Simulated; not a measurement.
# BSiGeH (singlet): RKS PBE0, RPA-PBE over vertical spin and charge gaps and displaced geometries, cc-pVDZ

How well do these functionals follow the top wave-function level for BSiGeH (singlet) over vertical spin and charge gaps and displaced geometries?

Program: an electronic-structure code, Gaussian basis. Level of theory: cc-pVDZ, all electrons in the functionals, frozen cores in the correlation of double hybrids and RPA. These are calculated values, not measurements.

Plan: RKS PBE0, RPA-PBE, at charge 0, singlet; charge 0, triplet; charge 1, doublet; displaced geometry v1; displaced geometry v2 (not every functional at every point).

18 further runs of the same task are left out: 4 that didn't finish, 14 set aside as unsound or not needed.

## 1. What is computed

The geometry is a PBE0/def2-TZVP stationary point (not a proven minimum). No spin-orbit coupling is included. The filled d shell of Ge may be among the frozen orbitals whatever the setting's name suggests; the logs give the count.

4 atoms, charge 0, spin multiplicity 1.

Atoms are counted from 1 here; the program's logs count them from 0.

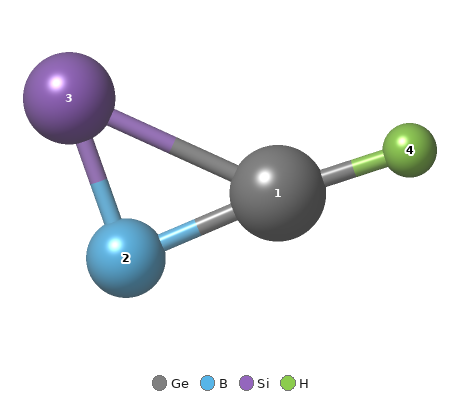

The structure; germanium grey, boron blue, silicon purple, hydrogen green; atoms are numbered from 1 in the order of the file.

No dispersion term is added.

The geometry shown and the zero of energy belong to the point charge 0, singlet. The yardstick, UCCSD(T), and other wave-function levels (R restricted, U unrestricted, valence and pair active spaces) come from earlier runs.

## 2. RKS PBE0, charge 0, singlet

in.yaml

```yaml
crystal:
  periodic: [false, false, false]
  atoms:
    - {symbol: Ge, position_ang: [0.000000, -0.055980, 0.745454]}
    - {symbol: B, position_ang: [0.000000, 1.181124, -0.592218]}
    - {symbol: Si, position_ang: [0.000000, -0.274288, -1.770241]}
    - {symbol: H, position_ang: [0.000000, -0.991342, 1.955236]}
basis:
  gaussian: {orbitals: cc-pVDZ}
hamiltonian: {xc: {name: PBE0}}
```

Launch:

```console
dft run in.yaml --threads 1 --pin off --events-out ev --progress --plain --max-ram 2393MiB
```

The log of the run:

```text
Functional definition: PBE0
  name "PBE0"
  cite "Adamo & Barone, J. Chem. Phys. 110, 6158 (1999) doi:10.1063/1.478522"
  cite "Perdew, Burke & Ernzerhof, Phys. Rev. Lett. 77, 3865 (1996) doi:10.1103/PhysRevLett.77.3865"
  parent pbe
  parameter a = 0.25
  parameter kappa = 0.804
  parameter beta = 0.06672455060314922
  exchange = (1 - a)*pbe_x(kappa = kappa, mu = beta*pi^2/3) + a*exact_x
  correlation = pbe_c(beta = beta)
688 factors; integrals over basis functions are off by at most 8.6e-4 eV
mean field evaluation 1: about -65067.8864 eV, gradient 3.6e1 eV
mean field evaluation 2: about -65053.0435 eV, gradient 6.4e1 eV
mean field evaluation 4: about -65072.0533 eV, gradient 6.7e0 eV
mean field evaluation 8: about -65072.2922 eV, gradient 5.3e-1 eV
mean field evaluation 16: about -65072.2935 eV, gradient 5.5e-5 eV
mean field -65072.29349620 eV, -2391.3626784006 hartree, gradient 1.0e-5 eV, S^2 0.000000; 0 other end points of the search recorded, 0 dependent functions left out
reference -65072.29351806 eV, -2391.3626792041 hartree; 26, 26 occupied and 38, 38 virtual orbitals, 688 factors
Total energy: -65072.29351806 eV, -2391.3626792041 hartree
```

It took 1.8 s on 1 thread of Arm Neoverse V2, shared host.

## 3. RKS PBE0, displaced geometry v1

in.yaml

```yaml
crystal:
  periodic: [false, false, false]
  atoms:
    - {symbol: Ge, position_ang: [-0.011183, -0.065026, 0.760158]}
    - {symbol: B, position_ang: [-0.012016, 1.155935, -0.588667]}
    - {symbol: Si, position_ang: [0.035948, -0.240167, -1.809304]}
    - {symbol: H, position_ang: [-0.066829, -1.020035, 1.945976]}
basis:
  gaussian: {orbitals: cc-pVDZ}
hamiltonian: {xc: {name: PBE0}}
```

Launched as before.

The log of the run:

```text
Functional definition: PBE0
  name "PBE0"
  cite "Adamo & Barone, J. Chem. Phys. 110, 6158 (1999) doi:10.1063/1.478522"
  cite "Perdew, Burke & Ernzerhof, Phys. Rev. Lett. 77, 3865 (1996) doi:10.1103/PhysRevLett.77.3865"
  parent pbe
  parameter a = 0.25
  parameter kappa = 0.804
  parameter beta = 0.06672455060314922
  exchange = (1 - a)*pbe_x(kappa = kappa, mu = beta*pi^2/3) + a*exact_x
  correlation = pbe_c(beta = beta)
688 factors; integrals over basis functions are off by at most 8.8e-4 eV
mean field evaluation 1: about -65067.5346 eV, gradient 3.7e1 eV
mean field evaluation 2: about -65051.1561 eV, gradient 6.7e1 eV
mean field evaluation 4: about -65071.9749 eV, gradient 7.7e0 eV
mean field evaluation 8: about -65072.2813 eV, gradient 5.3e-1 eV
mean field evaluation 16: about -65072.2826 eV, gradient 1.2e-4 eV
mean field -65072.28260186 eV, -2391.3622780410 hartree, gradient 1.5e-5 eV, S^2 0.000000; 0 other end points of the search recorded, 0 dependent functions left out
reference -65072.28262365 eV, -2391.3622788418 hartree; 26, 26 occupied and 38, 38 virtual orbitals, 688 factors
Total energy: -65072.28262365 eV, -2391.3622788418 hartree
```

Run time: 1.7 s. Hardware: 1 thread of Arm Neoverse V2, shared host.

From charge 0, singlet: +0.3 kcal/mol.

## 4. RKS PBE0, displaced geometry v2

in.yaml

```yaml
crystal:
  periodic: [false, false, false]
  atoms:
    - {symbol: Ge, position_ang: [0.037908, -0.050072, 0.743295]}
    - {symbol: B, position_ang: [-0.126967, 1.195405, -0.582783]}
    - {symbol: Si, position_ang: [-0.050346, -0.292430, -1.768986]}
    - {symbol: H, position_ang: [0.032762, -1.064754, 1.974705]}
basis:
  gaussian: {orbitals: cc-pVDZ}
hamiltonian: {xc: {name: PBE0}}
```

Launched as before.

The log of the run:

```text
Functional definition: PBE0
  name "PBE0"
  cite "Adamo & Barone, J. Chem. Phys. 110, 6158 (1999) doi:10.1063/1.478522"
  cite "Perdew, Burke & Ernzerhof, Phys. Rev. Lett. 77, 3865 (1996) doi:10.1103/PhysRevLett.77.3865"
  parent pbe
  parameter a = 0.25
  parameter kappa = 0.804
  parameter beta = 0.06672455060314922
  exchange = (1 - a)*pbe_x(kappa = kappa, mu = beta*pi^2/3) + a*exact_x
  correlation = pbe_c(beta = beta)
688 factors; integrals over basis functions are off by at most 9.0e-4 eV
mean field evaluation 1: about -65068.0798 eV, gradient 3.5e1 eV
mean field evaluation 2: about -65053.8275 eV, gradient 6.3e1 eV
mean field evaluation 4: about -65072.0313 eV, gradient 6.5e0 eV
mean field evaluation 8: about -65072.2609 eV, gradient 5.4e-1 eV
mean field evaluation 16: about -65072.2622 eV, gradient 1.4e-4 eV
mean field -65072.26220673 eV, -2391.3615285339 hartree, gradient 1.6e-5 eV, S^2 0.000000; 0 other end points of the search recorded, 0 dependent functions left out
reference -65072.26222859 eV, -2391.3615293371 hartree; 26, 26 occupied and 38, 38 virtual orbitals, 688 factors
Total energy: -65072.26222859 eV, -2391.3615293371 hartree
```

Wall time 1.7 s (1 thread of Arm Neoverse V2, shared host).

From charge 0, singlet: +0.7 kcal/mol.

## 5. RPA-PBE, charge 0, singlet

in.yaml

```yaml
crystal:
  periodic: [false, false, false]
  atoms:
    - {symbol: Ge, position_ang: [0.000000, -0.055980, 0.745454]}
    - {symbol: B, position_ang: [0.000000, 1.181124, -0.592218]}
    - {symbol: Si, position_ang: [0.000000, -0.274288, -1.770241]}
    - {symbol: H, position_ang: [0.000000, -0.991342, 1.955236]}
basis:
  gaussian: {orbitals: cc-pVDZ}
magnetization: {spin_polarized: true, initial_magnetization: 0}
hamiltonian: {xc: {name: PBE}}
correlation: {method: rpa, electrons: outside_noble_gas}
```

The command is unchanged.

The log of the run:

```text
Functional definition: PBE
  name "PBE"
  cite "Perdew, Burke & Ernzerhof, Phys. Rev. Lett. 77, 3865 (1996) doi:10.1103/PhysRevLett.77.3865"
  parent pbe
  parameter kappa = 0.804
  parameter beta = 0.06672455060314922
  exchange = pbe_x(kappa = kappa, mu = beta*pi^2/3)
  correlation = pbe_c(beta = beta)
688 factors; integrals over basis functions are off by at most 8.6e-4 eV
mean field evaluation 1: about -65061.9685 eV, gradient 3.5e1 eV
mean field evaluation 2: about -65061.9641 eV, gradient 3.5e1 eV
mean field evaluation 4: about -65065.8825 eV, gradient 2.0e1 eV
mean field evaluation 8: about -65070.2034 eV, gradient 5.7e-1 eV
mean field evaluation 16: about -65070.2055 eV, gradient 5.0e-5 eV
mean field evaluation 32: about -65057.7366 eV, gradient 1.1e1 eV
mean field -65070.20554186 eV, -2391.2859474939 hartree, gradient 2.8e-6 eV, S^2 0.000000; 2 other end points of the search recorded, 0 dependent functions left out
20 core orbitals not correlated: weight in the atoms' cores, before any rotation towards them, 0.997 or more for the frozen orbitals, at most 0.002 for the correlated occupied ones
reference -65017.39895034 eV, -2389.3453410491 hartree; 6, 6 occupied and 38, 38 virtual orbitals, 688 factors
Total energy: -65029.68173413 eV, -2389.7967250277 hartree
```

Run time: 4.1 s. Hardware: 1 thread of Arm Neoverse V2, shared host.

From the report: ⟨S²⟩ of the determinant 0.000 (pure singlet: 0.00).

## 6. RPA-PBE, charge 0, triplet

in.yaml, as its differences from that of step 5:

```diff
@@ -9,3 +9,3 @@
   gaussian: {orbitals: cc-pVDZ}
-magnetization: {spin_polarized: true, initial_magnetization: 0}
+magnetization: {spin_polarized: true, initial_magnetization: 2}
 hamiltonian: {xc: {name: PBE}}
```

Launched as before.

The log of the run:

```text
Functional definition: PBE
  name "PBE"
  cite "Perdew, Burke & Ernzerhof, Phys. Rev. Lett. 77, 3865 (1996) doi:10.1103/PhysRevLett.77.3865"
  parent pbe
  parameter kappa = 0.804
  parameter beta = 0.06672455060314922
  exchange = pbe_x(kappa = kappa, mu = beta*pi^2/3)
  correlation = pbe_c(beta = beta)
688 factors; integrals over basis functions are off by at most 8.6e-4 eV
mean field evaluation 1: about -65059.4732 eV, gradient 3.5e1 eV
mean field evaluation 2: about -65059.4685 eV, gradient 3.5e1 eV
mean field evaluation 4: about -65066.6514 eV, gradient 1.3e1 eV
mean field evaluation 8: about -65068.4112 eV, gradient 5.5e-1 eV
mean field evaluation 16: about -65068.4153 eV, gradient 2.3e-3 eV
mean field evaluation 32: about -65067.5915 eV, gradient 2.0e-1 eV
mean field evaluation 64: about -65068.0456 eV, gradient 8.1e-1 eV
mean field evaluation 96: about -65068.2353 eV, gradient 2.5e0 eV
mean field evaluation 128: about -65068.2851 eV, gradient 1.4e0 eV
mean field -65068.41526379 eV, -2391.2201559883 hartree, gradient 7.5e-6 eV, S^2 2.006924; 15 other end points of the search recorded, 0 dependent functions left out
20 core orbitals not correlated: weight in the atoms' cores, before any rotation towards them, 0.996 or more for the frozen orbitals, at most 0.002 for the correlated occupied ones
reference -65015.97935169 eV, -2389.2931717608 hartree; 7, 5 occupied and 37, 39 virtual orbitals, 688 factors
Total energy: -65027.68990944 eV, -2389.7235268206 hartree
```

Wall time 20 s (1 thread of Arm Neoverse V2, shared host); peak memory 0.25 GiB.

From the report: ⟨S²⟩ of the determinant 2.007 (pure triplet: 2.00).

From charge 0, singlet: +45.9 kcal/mol.

## 7. RPA-PBE, charge 1, doublet

in.yaml, as its differences from that of step 6:

```diff
@@ -9,3 +9,4 @@
   gaussian: {orbitals: cc-pVDZ}
-magnetization: {spin_polarized: true, initial_magnetization: 2}
+total_charge: 1
+magnetization: {spin_polarized: true, initial_magnetization: 1}
 hamiltonian: {xc: {name: PBE}}
```

Launched as before.

The log of the run:

```text
Functional definition: PBE
  name "PBE"
  cite "Perdew, Burke & Ernzerhof, Phys. Rev. Lett. 77, 3865 (1996) doi:10.1103/PhysRevLett.77.3865"
  parent pbe
  parameter kappa = 0.804
  parameter beta = 0.06672455060314922
  exchange = pbe_x(kappa = kappa, mu = beta*pi^2/3)
  correlation = pbe_c(beta = beta)
688 factors; integrals over basis functions are off by at most 8.6e-4 eV
mean field evaluation 1: about -65049.4950 eV, gradient 4.2e1 eV
mean field evaluation 2: about -65049.4896 eV, gradient 4.2e1 eV
mean field evaluation 4: about -65058.8690 eV, gradient 1.7e1 eV
mean field evaluation 8: about -65061.9316 eV, gradient 7.7e-1 eV
mean field evaluation 16: about -65061.9360 eV, gradient 9.0e-4 eV
mean field evaluation 32: about -65061.2732 eV, gradient 9.4e-6 eV
mean field evaluation 64: about -65061.7509 eV, gradient 9.5e-1 eV
mean field evaluation 96: about -65054.6694 eV, gradient 3.1e0 eV
mean field -65061.93603398 eV, -2390.9820486848 hartree, gradient 3.5e-6 eV, S^2 0.754859; 6 other end points of the search recorded, 0 dependent functions left out
20 core orbitals not correlated: weight in the atoms' cores, before any rotation towards them, 0.997 or more for the frozen orbitals, at most 0.002 for the correlated occupied ones
reference -65009.94332871 eV, -2389.0713520080 hartree; 6, 5 occupied and 38, 39 virtual orbitals, 688 factors
Total energy: -65021.34658172 eV, -2389.4904138267 hartree
```

It took 11 s on 1 thread of Arm Neoverse V2, shared host.

From the report: ⟨S²⟩ of the determinant 0.755 (pure doublet: 0.75).

From charge 0, singlet: +192.2 kcal/mol.

## 8. RPA-PBE, displaced geometry v1

in.yaml

```yaml
crystal:
  periodic: [false, false, false]
  atoms:
    - {symbol: Ge, position_ang: [-0.011183, -0.065026, 0.760158]}
    - {symbol: B, position_ang: [-0.012016, 1.155935, -0.588667]}
    - {symbol: Si, position_ang: [0.035948, -0.240167, -1.809304]}
    - {symbol: H, position_ang: [-0.066829, -1.020035, 1.945976]}
basis:
  gaussian: {orbitals: cc-pVDZ}
magnetization: {spin_polarized: true, initial_magnetization: 0}
hamiltonian: {xc: {name: PBE}}
correlation: {method: rpa, electrons: outside_noble_gas}
```

The command is unchanged.

The log of the run:

```text
Functional definition: PBE
  name "PBE"
  cite "Perdew, Burke & Ernzerhof, Phys. Rev. Lett. 77, 3865 (1996) doi:10.1103/PhysRevLett.77.3865"
  parent pbe
  parameter kappa = 0.804
  parameter beta = 0.06672455060314922
  exchange = pbe_x(kappa = kappa, mu = beta*pi^2/3)
  correlation = pbe_c(beta = beta)
688 factors; integrals over basis functions are off by at most 8.8e-4 eV
mean field evaluation 1: about -65061.4337 eV, gradient 3.6e1 eV
mean field evaluation 2: about -65061.4300 eV, gradient 3.6e1 eV
mean field evaluation 4: about -65064.8450 eV, gradient 2.3e1 eV
mean field evaluation 8: about -65070.1975 eV, gradient 6.3e-1 eV
mean field evaluation 16: about -65070.2001 eV, gradient 1.5e-4 eV
mean field evaluation 32: about -65057.9135 eV, gradient 1.2e1 eV
mean field -65070.20013902 eV, -2391.2857489434 hartree, gradient 2.9e-6 eV, S^2 0.000000; 2 other end points of the search recorded, 0 dependent functions left out
20 core orbitals not correlated: weight in the atoms' cores, before any rotation towards them, 0.997 or more for the frozen orbitals, at most 0.002 for the correlated occupied ones
reference -65017.38509658 eV, -2389.3448319329 hartree; 6, 6 occupied and 38, 38 virtual orbitals, 688 factors
Total energy: -65029.67126093 eV, -2389.7963401449 hartree
```

Run time: 4.2 s. Hardware: 1 thread of Arm Neoverse V2, shared host.

From the report: ⟨S²⟩ of the determinant 0.000 (pure singlet: 0.00).

From charge 0, singlet: +0.2 kcal/mol.

## 9. RPA-PBE, displaced geometry v2

in.yaml

```yaml
crystal:
  periodic: [false, false, false]
  atoms:
    - {symbol: Ge, position_ang: [0.037908, -0.050072, 0.743295]}
    - {symbol: B, position_ang: [-0.126967, 1.195405, -0.582783]}
    - {symbol: Si, position_ang: [-0.050346, -0.292430, -1.768986]}
    - {symbol: H, position_ang: [0.032762, -1.064754, 1.974705]}
basis:
  gaussian: {orbitals: cc-pVDZ}
magnetization: {spin_polarized: true, initial_magnetization: 0}
hamiltonian: {xc: {name: PBE}}
correlation: {method: rpa, electrons: outside_noble_gas}
```

Launched as before.

The log of the run:

```text
Functional definition: PBE
  name "PBE"
  cite "Perdew, Burke & Ernzerhof, Phys. Rev. Lett. 77, 3865 (1996) doi:10.1103/PhysRevLett.77.3865"
  parent pbe
  parameter kappa = 0.804
  parameter beta = 0.06672455060314922
  exchange = pbe_x(kappa = kappa, mu = beta*pi^2/3)
  correlation = pbe_c(beta = beta)
688 factors; integrals over basis functions are off by at most 9.0e-4 eV
mean field evaluation 1: about -65062.2511 eV, gradient 3.4e1 eV
mean field evaluation 2: about -65062.2458 eV, gradient 3.4e1 eV
mean field evaluation 4: about -65066.0504 eV, gradient 2.0e1 eV
mean field evaluation 8: about -65070.2022 eV, gradient 6.4e-1 eV
mean field evaluation 16: about -65070.2053 eV, gradient 8.6e-5 eV
mean field evaluation 32: about -65061.7753 eV, gradient 1.9e1 eV
mean field -65070.20525125 eV, -2391.2859368144 hartree, gradient 7.6e-6 eV, S^2 0.000000; 2 other end points of the search recorded, 0 dependent functions left out
20 core orbitals not correlated: weight in the atoms' cores, before any rotation towards them, 0.997 or more for the frozen orbitals, at most 0.001 for the correlated occupied ones
reference -65017.31680081 eV, -2389.3423221095 hartree; 6, 6 occupied and 38, 38 virtual orbitals, 688 factors
Total energy: -65029.69651845 eV, -2389.7972683416 hartree
```

Run time: 4 s. Hardware: 1 thread of Arm Neoverse V2, shared host.

From the report: ⟨S²⟩ of the determinant 0.000 (pure singlet: 0.00).

From charge 0, singlet: -0.3 kcal/mol.

## 10. The comparison

No level is safe as a reference over these points; UCCSD(T) serves as a yardstick only. It comes from earlier runs at the same points. Energies in kcal/mol, counted from charge 0, singlet; blanks weren't run or aren't comparable.

```
   level  singlet to triplet  ionisation to the doublet cation  displacement v1  displacement v2
UCCSD(T)                45.5                             188.5              0.2              0.1
RKS PBE0                                                                    0.3              0.7
 RPA-PBE                45.9                             192.2              0.2             -0.3
```

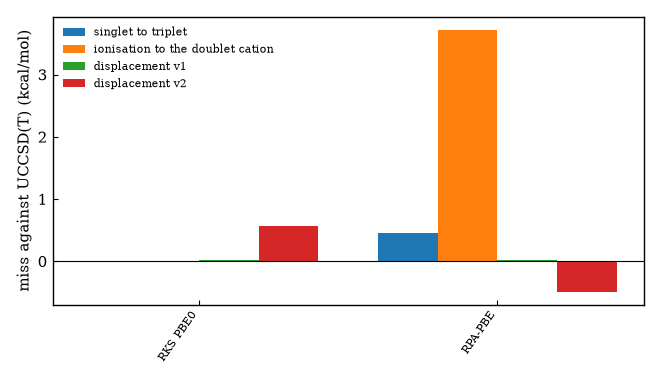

Misses of the gaps against UCCSD(T).

Largest miss and mean time a point (UCCSD(T) took 32 s a point; shared hosts):

```
   level  largest miss (kcal/mol)                             where  time a point
RKS PBE0                     +0.6                   displacement v2         1.7 s
 RPA-PBE                     +3.7  ionisation to the doublet cation         8.5 s
```

## 11. Summary of results

```
                                  quantity                                             value
              singlet to triplet, UCCSD(T)                                     45.5 kcal/mol
ionisation to the doublet cation, UCCSD(T)                                    188.5 kcal/mol
                 displacement v1, UCCSD(T)                                      0.2 kcal/mol
                 displacement v2, UCCSD(T)                                      0.1 kcal/mol
                    largest miss, RKS PBE0                   +0.6 kcal/mol (displacement v2)
                     largest miss, RPA-PBE  +3.7 kcal/mol (ionisation to the doublet cation)
```

What this shows: Misses are known at 4 of 4 points at best, and only functionals with that many are ranked. RPA-PBE strays by up to 3.7 kcal/mol, at ionisation to the doublet cation. Functionals and the yardstick converge differently with the basis, so part of each miss in cc-pVDZ is the basis. The yardstick itself may be off where one determinant is a poor start.
